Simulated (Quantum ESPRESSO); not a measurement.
# MnS (Rambergite): magnetocrystalline anisotropy

Which axis do the moments of MnS (Rambergite) prefer, and by how much?

Calculated with Quantum ESPRESSO 7.5; PBE; plane waves with PseudoDojo 0.4.1 SR PBE standard potentials, then spin–orbit coupling on the fully relativistic files of the same set.

The database entry behind the starting cell differs from later determinations by our own check (about 0.3 % short against later determinations), so it need not match the best structure at ambient conditions.

## (1) The structure

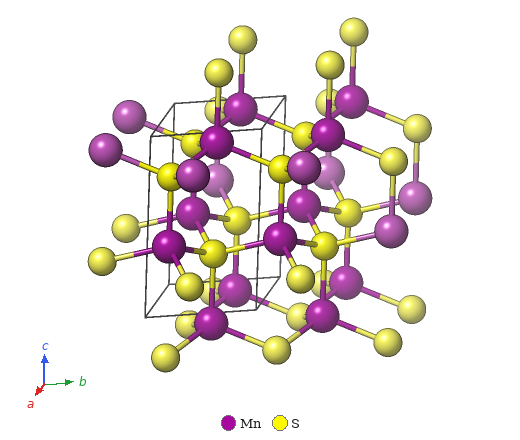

The starting structure, seen slightly off an axis (manganese purple, sulfur yellow). 2×2×1 cells are drawn. Some periodic images of atoms are drawn too.

The cell comes from the Crystallography Open Database.

## (2) Collinear run on scalar-relativistic files

The input, pw.in:

```
&CONTROL
  calculation = 'scf'
  prefix = 'pwscf'
  outdir = './tmp'
  pseudo_dir = './pseudo'
  disk_io = 'low'
/
&SYSTEM
  ibrav = 0
  celldm(1) = 8
  nat = 4
  ntyp = 2
  ecutwfc = 82
  nbnd = 34
  occupations = 'smearing'
  smearing = 'fd'
  degauss = 0.00367493
  nspin = 2
  starting_magnetization(1) = 0.3
  starting_magnetization(2) = 0
/
&ELECTRONS
  conv_thr = 8d-11
  electron_maxstep = 150
  mixing_beta = 0.3
/
ATOMIC_SPECIES
Mn     54.9380 Mn.upf
S      32.0600 S.upf
CELL_PARAMETERS alat
   0.9391938839390    0.0000000000000    0.0000000000000
  -0.4695969419695    0.8133657625591    0.0000000000000
   0.0000000000000    0.0000000000000    1.5193398041991
ATOMIC_POSITIONS crystal
Mn      0.3333333333    0.6666666667    0.0000000000
Mn      0.6666666667    0.3333333333    0.5000000000
S       0.3333333333    0.6666666667    0.3850000000
S       0.6666666667    0.3333333333    0.8850000000
K_POINTS automatic
6 6 6 0 0 0
```

Run with:

```sh
$ OMP_NUM_THREADS=1 mpirun -n 4 pw.x -nk 4 -in pw.in > pw.out
```

Numbers of over 12 decimals in the logs are rounded to 6 here.

The log of the run:

```text
Program PWSCF v.7.5 starts

     Message from routine setup:
     using ibrav=0 with symmetry is DISCOURAGED, use correct ibrav instead

     K-points division:     npool     =       4
     Subspace diagonalization in iterative solution of the eigenvalue problem:

     G-vector sticks info
     --------------------
     sticks:   dense  smooth     PW     G-vecs:    dense   smooth      PW
     Sum        1285    1285    367                59747    59747    9067

     Using Slab Decomposition

     bravais-lattice index     =            0
     lattice parameter (alat)  =       8.0000  a.u.
     unit-cell volume          =     594.2457 (a.u.)^3
     number of atoms/cell      =            4
     number of atomic types    =            2
     number of electrons       =        42.00
     number of Kohn-Sham states=           34
     kinetic-energy cutoff     =      82.0000  Ry
     charge density cutoff     =     328.0000  Ry
     scf convergence threshold =      8.0E-11
     mixing beta               =       0.3000
     number of iterations used =            8  plain     mixing
     Exchange-correlation= PBE
                           (   1   4   3   4   0   0   0)

     celldm(1)=   8.000000  celldm(2)=   0.000000  celldm(3)=   0.000000
     celldm(4)=   0.000000  celldm(5)=   0.000000  celldm(6)=   0.000000

     crystal axes: (cart. coord. in units of alat)
               a(1) = (   0.939194   0.000000   0.000000 )
               a(2) = (  -0.469597   0.813366   0.000000 )
               a(3) = (   0.000000   0.000000   1.519340 )

     reciprocal axes: (cart. coord. in units 2 pi/alat)
               b(1) = (  1.064743  0.614730 -0.000000 )
               b(2) = (  0.000000  1.229459  0.000000 )
               b(3) = (  0.000000 -0.000000  0.658181 )

     PseudoPot. # 1 for Mn read from file:
     Mn.upf
     Pseudo is Norm-conserving + core correction, Zval = 15.0
     Generated using ONCVPSP code by D. R. Hamann
     Using radial grid of 1464 points,  6 beta functions with:
                l(1) =   0
                l(2) =   0
                l(3) =   1
                l(4) =   1
                l(5) =   2
                l(6) =   2

     PseudoPot. # 2 for S  read from file:
     S.upf
     Pseudo is Norm-conserving + core correction, Zval =  6.0
     Generated using ONCVPSP code by D. R. Hamann
     Using radial grid of 1146 points,  6 beta functions with:
                l(1) =   0
                l(2) =   0
                l(3) =   1
                l(4) =   1
                l(5) =   2
                l(6) =   2

     atomic species   valence    mass     pseudopotential
     Mn               15.00    54.93800     Mn( 1.00)
     S                 6.00    32.06000     S ( 1.00)

     Starting magnetic structure
     atomic species   magnetization
     Mn              0.300
     S               0.000

     12 Sym. Ops. (no inversion) found ( 6 have fractional translation)

   Cartesian axes

     site n.     atom                  positions (alat units)
         1        Mn     tau(   1) = (  -0.0000000   0.5422438   0.0000000  )
         2        Mn     tau(   2) = (   0.4695969   0.2711219   0.7596699  )
         3        S      tau(   3) = (  -0.0000000   0.5422438   0.5849458  )
         4        S      tau(   4) = (   0.4695969   0.2711219   1.3446157  )

     number of k points=    28  Fermi-Dirac smearing, width (Ry)=  0.0037
                       cart. coord. in units 2pi/alat
        k(    1) = (   0.0000000   0.0000000   0.0000000), wk =   0.0046296
        k(    2) = (   0.0000000   0.0000000   0.1096968), wk =   0.0092593
        k(    3) = (   0.0000000   0.0000000   0.2193935), wk =   0.0092593
        k(    4) = (   0.0000000   0.0000000  -0.3290903), wk =   0.0046296
        k(    5) = (   0.0000000   0.2049099   0.0000000), wk =   0.0277778
        [... 23 further k-points ...]

     Dense  grid:    59747 G-vectors     FFT dimensions: (  45,  45,  72)

     Generating pointlists ...
     new r_m :   0.2350 (alat units)  1.8800 (a.u.) for type    1
     new r_m :   0.2350 (alat units)  1.8800 (a.u.) for type    2

     Initial potential from superposition of free atoms

     starting charge      41.9989, renormalised to      42.0000
     Starting wfcs are   28 randomized atomic wfcs +    6 random wfcs

     Self-consistent Calculation

     iteration #  1     ecut=    82.00 Ry     beta= 0.30
     Davidson diagonalization with overlap
     ethr =  1.00E-02,  avg # of iterations =  5.7

     Threshold (ethr) on eigenvalues was too large:
     Diagonalizing with lowered threshold

     Davidson diagonalization with overlap
     ethr =  4.98E-04,  avg # of iterations =  1.6

     total energy              =    -479.94904598 Ry
     estimated scf accuracy    <       0.20459173 Ry

     total magnetization       =     9.92 Bohr mag/cell
     absolute magnetization    =     9.92 Bohr mag/cell

     iteration #  2     ecut=    82.00 Ry     beta= 0.30
     Davidson diagonalization with overlap
     ethr =  4.87E-04,  avg # of iterations =  1.1

     total energy              =    -479.96853816 Ry
     estimated scf accuracy    <       0.06585239 Ry

     total magnetization       =     9.90 Bohr mag/cell
     absolute magnetization    =     9.90 Bohr mag/cell

     iteration #  3     ecut=    82.00 Ry     beta= 0.30
     Davidson diagonalization with overlap
     ethr =  1.57E-04,  avg # of iterations =  2.5

     total energy              =    -479.98015427 Ry
     estimated scf accuracy    <       0.00999213 Ry

     total magnetization       =     9.91 Bohr mag/cell
     absolute magnetization    =     9.91 Bohr mag/cell

     [... further iterations left out ...]

     iteration #  9     ecut=    82.00 Ry     beta= 0.30
     Davidson diagonalization with overlap
     ethr =  2.18E-10,  avg # of iterations =  2.2

     total energy              =    -479.98140290 Ry
     estimated scf accuracy    <          6.2E-09 Ry

     total magnetization       =     9.96 Bohr mag/cell
     absolute magnetization    =     9.96 Bohr mag/cell

     iteration # 10     ecut=    82.00 Ry     beta= 0.30
     Davidson diagonalization with overlap
     ethr =  1.48E-11,  avg # of iterations =  2.1

     total energy              =    -479.98140291 Ry
     estimated scf accuracy    <          6.0E-10 Ry

     total magnetization       =     9.96 Bohr mag/cell
     absolute magnetization    =     9.96 Bohr mag/cell

     iteration # 11     ecut=    82.00 Ry     beta= 0.30
     Davidson diagonalization with overlap
     ethr =  1.42E-12,  avg # of iterations =  2.7

     total energy              =    -479.98140291 Ry
     estimated scf accuracy    <          6.6E-10 Ry

     total magnetization       =     9.96 Bohr mag/cell
     absolute magnetization    =     9.96 Bohr mag/cell

     iteration # 12     ecut=    82.00 Ry     beta= 0.30
     Davidson diagonalization with overlap
     ethr =  1.42E-12,  avg # of iterations =  2.0

     Magnetic moment per site  (integrated on atomic sphere of radius R)
     atom   1 (R=0.235)  charge= 12.9178  magn=  4.1979
     atom   2 (R=0.235)  charge= 12.9178  magn=  4.1979
     atom   3 (R=0.235)  charge=  4.1869  magn=  0.1347
     atom   4 (R=0.235)  charge=  4.1869  magn=  0.1347

     End of self-consistent calculation

     [... lines left out ...]
     the Fermi energy is     7.5947 ev

!    total energy              =    -479.98140291 Ry
     estimated scf accuracy    <          2.0E-11 Ry
     smearing contrib. (-TS)   =      -0.00037006 Ry
     internal energy E=F+TS    =    -479.98103284 Ry

     The total energy is F=E-TS. E is the sum of the following terms:
     one-electron contribution =    -306.44645719 Ry
     hartree contribution      =     165.56955716 Ry
     xc contribution           =     -86.22997523 Ry
     ewald contribution        =    -252.87415758 Ry

     total magnetization       =     9.96 Bohr mag/cell
     absolute magnetization    =     9.96 Bohr mag/cell

     convergence has been achieved in  12 iterations

=------------------------------------------------------------------------------=
   JOB DONE.
=------------------------------------------------------------------------------=
```

The job ended after 86 s (4 MPI ranks of Arm Neoverse V1, shared host; peak memory 0.65 GiB; 5.7 min of CPU time).

Spin moment in the atom's sphere by atom:

| atom | spin moment in the atom's sphere (μB) |
| --- | --- |
| Mn1 | 4.20 |
| Mn2 | 4.20 |
| S3 | 0.13 |
| S4 | 0.13 |

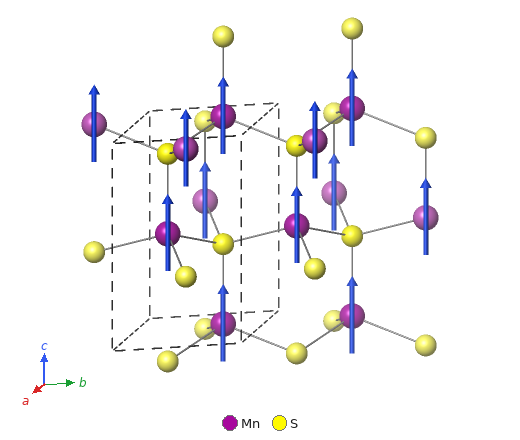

Spin moment in the atom's sphere as arrows, the longest 4.20 μB. Up and down stand for the sign. Arrows give size and sign along the axis of quantisation, drawn up and down the page. 1×2×1 cells are drawn. Some periodic images of atoms are drawn too.

This step gave:

```yaml
smearing_term_ts: 0.005035 eV
magnetization: 9.958 μB
absolute_magnetization: 9.958 μB
final_state: ferromagnetic
```

## (3) One pass along [001] on 8×8×8

Each pass runs in a folder of its own that holds a copy of a collinear save from that input. The collinear spin density is turned to the axis, and its potential is diagonalised once with spin–orbit coupling on fully relativistic PseudoDojo files; the sums over occupied states, with the smearing term, are then compared.

The input, pass.in:

```
&CONTROL
  calculation = 'nscf'
  prefix = 'pwscf'
  outdir = './tmp'
  pseudo_dir = './pseudo_fr'
  disk_io = 'nowf'
/
&SYSTEM
  ibrav = 0
  celldm(1) = 8
  nat = 4
  ntyp = 2
  ecutwfc = 82
  nbnd = 60
  occupations = 'smearing'
  smearing = 'fd'
  degauss = 0.00367493
  noncolin = .true.
  lspinorb = .true.
  lforcet = .true.
  starting_magnetization(1) = 0.3
  angle1(1) = 0
  angle2(1) = 0
  starting_magnetization(2) = 0
  angle1(2) = 0
  angle2(2) = 0
/
&ELECTRONS
  conv_thr = 8d-11
  electron_maxstep = 150
  mixing_beta = 0.3
  startingpot = 'file'
  startingwfc = 'random'
  diago_thr_init = 1d-09
  diago_full_acc = .true.
/
ATOMIC_SPECIES
Mn     54.9380 Mn.upf
S      32.0600 S.upf
CELL_PARAMETERS alat
   0.9391938839390    0.0000000000000    0.0000000000000
  -0.4695969419695    0.8133657625591    0.0000000000000
   0.0000000000000    0.0000000000000    1.5193398041991
ATOMIC_POSITIONS crystal
Mn      0.3333333333    0.6666666667    0.0000000000
Mn      0.6666666667    0.3333333333    0.5000000000
S       0.3333333333    0.6666666667    0.3850000000
S       0.6666666667    0.3333333333    0.8850000000
K_POINTS automatic
8 8 8 0 0 0
```

Run with:

```sh
$ OMP_NUM_THREADS=1 mpirun -n 4 pw.x -nk 4 -in pass.in > pass.out
```

The log of the run:

```text
[banner, memory and clock lines left out]
Program PWSCF v.7.5 starts

     Fixed quantization axis for GGA:     0.000000    0.000000    1.000000
     Message from routine setup:
     using ibrav=0 with symmetry is DISCOURAGED, use correct ibrav instead

     bravais-lattice index     =            0
     lattice parameter (alat)  =       8.0000  a.u.
     unit-cell volume          =     594.2457 (a.u.)^3
     number of atoms/cell      =            4
     number of atomic types    =            2
     number of electrons       =        42.00
     number of Kohn-Sham states=           60
     kinetic-energy cutoff     =      82.0000  Ry
     charge density cutoff     =     328.0000  Ry
     Exchange-correlation= PBE
                           (   1   4   3   4   0   0   0)
     Noncollinear calculation with spin-orbit

     [... lines left out ...]
     PseudoPot. # 1 for Mn read from file:
     Mn.upf
     Pseudo is Norm-conserving + core correction, Zval = 15.0

     PseudoPot. # 2 for S  read from file:
     S.upf
     Pseudo is Norm-conserving + core correction, Zval =  6.0

     atomic species   valence    mass     pseudopotential
     Mn               15.00    54.93800     Mn( 1.00)
     S                 6.00    32.06000     S ( 1.00)

     12 Sym. Ops. (no inversion) found ( 6 have fractional translation)

   Cartesian axes

     site n.     atom                  positions (alat units)
         1        Mn     tau(   1) = (  -0.0000000   0.5422438   0.0000000  )
         2        Mn     tau(   2) = (   0.4695969   0.2711219   0.7596699  )
         3        S      tau(   3) = (  -0.0000000   0.5422438   0.5849458  )
         4        S      tau(   4) = (   0.4695969   0.2711219   1.3446157  )

     number of k points=    56  Fermi-Dirac smearing, width (Ry)=  0.0037

     Dense  grid:    59747 G-vectors     FFT dimensions: (  45,  45,  72)

     Generating pointlists ...
     new r_m :   0.2350 (alat units)  1.8800 (a.u.) for type    1
     new r_m :   0.2350 (alat units)  1.8800 (a.u.) for type    2
     Message from routine read_rhog:
     some spin components not found

 -----------
Spin angles Theta, Phi (degree) =   0.0000  0.0000
 -----------

     The potential is recalculated from file :
     [... lines left out ...]
     Starting wfcs are random

     Band Structure Calculation
     Davidson diagonalization with overlap

     ethr =  1.00E-09,  avg # of iterations = 58.7

     End of band structure calculation

------
 eband, Ef (eV) =   -713.750228        7.596185
------
     [... lines left out ...]
     the Fermi energy is     7.5962 ev
     (compare with:     7.5947 eV, computed in scf)
```

Elapsed: 6.2 min, on 4 MPI ranks; peak memory 0.64 GiB.

## (4) One pass along [100] on 8×8×8

pass.in, as its differences from that of step 3:

```diff
@@ -21,6 +21,6 @@
   starting_magnetization(1) = 0.3
-  angle1(1) = 0
+  angle1(1) = 90
   angle2(1) = 0
   starting_magnetization(2) = 0
-  angle1(2) = 0
+  angle1(2) = 90
   angle2(2) = 0
```

The log of the run:

```text
     [... lines left out ...]
Program PWSCF v.7.5 starts
     [... lines left out ...]
     number of atoms/cell      =            4
     [... lines left out ...]
     number of electrons       =        42.00
     number of Kohn-Sham states=           60
     kinetic-energy cutoff     =      82.0000  Ry
     charge density cutoff     =     328.0000  Ry
     [... lines left out ...]
     Noncollinear calculation with spin-orbit
     [... lines left out ...]
      4 Sym. Ops. (no inversion) found ( 2 have fractional translation)
     [... lines left out ...]
     number of k points=   180  Fermi-Dirac smearing, width (Ry)=  0.0037
     [... lines left out ...]
Spin angles Theta, Phi (degree) =  90.0000  0.0000
     [... lines left out ...]
     the Fermi energy is     7.5958 ev
     (compare with:     7.5947 eV, computed in scf)
```

Run time: 20 min. Hardware: 4 MPI ranks; peak memory 0.64 GiB.

## (5) One pass along [210] on 8×8×8

pass.in, as its differences from that of step 4:

```diff
@@ -22,6 +22,6 @@
   angle1(1) = 90
-  angle2(1) = 0
+  angle2(1) = 30
   starting_magnetization(2) = 0
   angle1(2) = 90
-  angle2(2) = 0
+  angle2(2) = 30
 /
```

The log of the run:

```text
     [... lines left out ...]
Program PWSCF v.7.5 starts
     [... lines left out ...]
     number of atoms/cell      =            4
     [... lines left out ...]
     number of electrons       =        42.00
     number of Kohn-Sham states=           60
     kinetic-energy cutoff     =      82.0000  Ry
     charge density cutoff     =     328.0000  Ry
     [... lines left out ...]
     Noncollinear calculation with spin-orbit
     [... lines left out ...]
      4 Sym. Ops. (no inversion) found ( 2 have fractional translation)
     [... lines left out ...]
     number of k points=   180  Fermi-Dirac smearing, width (Ry)=  0.0037
     [... lines left out ...]
Spin angles Theta, Phi (degree) =  90.0000 30.0000
     [... lines left out ...]
     the Fermi energy is     7.5958 ev
     (compare with:     7.5947 eV, computed in scf)
```

Wall time 20 min (4 MPI ranks); peak memory 0.64 GiB; 80 min of CPU time.

## (6) The smearing term

The sum of energies times occupations is what pw.x prints as eband (for fewer than 100 k points). With Fermi–Dirac smearing the quantity to compare holds −TS as well, computed here from the energies and weights in the run's XML file (meV a cell, from the first axis, mesh 8×8×8):

| axis | plain sum | −TS | free energy |
| --- | --- | --- | --- |
| [001] | 0.0000 | 0.0000 | 0.0000 |
| [100] | 0.0253 | 0.0049 | 0.0302 |
| [210] | 0.0253 | 0.0049 | 0.0302 |

## (7) Side by side

A pass yields neither state nor moment: for the force theorem these columns are the collinear run's. Anisotropy, by row:

| way | mesh | axis | state | energy less the first axis' (meV a primitive cell) | largest spin moment (μB) | CPU time (s) |
| --- | --- | --- | --- | --- | --- | --- |
| force theorem | 8x8x8 | [001] | ferromagnetic | 0 | 4.198 | 1493 |
| force theorem | 8x8x8 | [100] | ferromagnetic | 0.03023 | 4.198 | 4816 |
| force theorem | 8x8x8 | [210] | ferromagnetic | 0.03023 | 4.198 | 4823 |

## (8) Summary of results

| Item | Value |
| --- | --- |
| state | ferromagnetic |
| largest spin moment | 4.20 μB |
| easy axis of those tried, on this mesh | not resolved |
| energy along [100] less [001] (force theorem) | 0.0302 meV a primitive cell, 0.055 MJ/m³ |

On 8×8×8, leaving out the smearing term would shift a difference by 0.0049 meV, against 0.030 meV for the largest. Differences this small usually change with the mesh, so the easy axis is taken as not resolved. One mesh cannot show that the size is converged, and with itinerant moments even the sign can change with the mesh. Shape anisotropy is not included. The moments were started parallel in the primitive cell; if the crystal orders otherwise, its anisotropy is another. No Hubbard term acts here. In such compounds local and semilocal functionals without one often delocalise the d electrons, and can shrink or lose moments and miss the size, sign and order of the couplings. The cutoff lies under the 96 Ry that these files are usually run at.

[Logs and program files are shortened in this print: banners, set-up blocks, solver, clock and traceback lines can be left out without a mark of their own.]

[Logs are printed without paths, hosts, clocks, repeated set-up lines and the standing remarks that a program may print on its own settings, such as how far it seeks lower states.]

[Hosts, paths, dates, database ids (printed as entryN), source tags and the programs' standing remarks are cut or masked in the printed files.]

[Where a cell is said to come from a database of computed structures, the database is the Materials Project.]
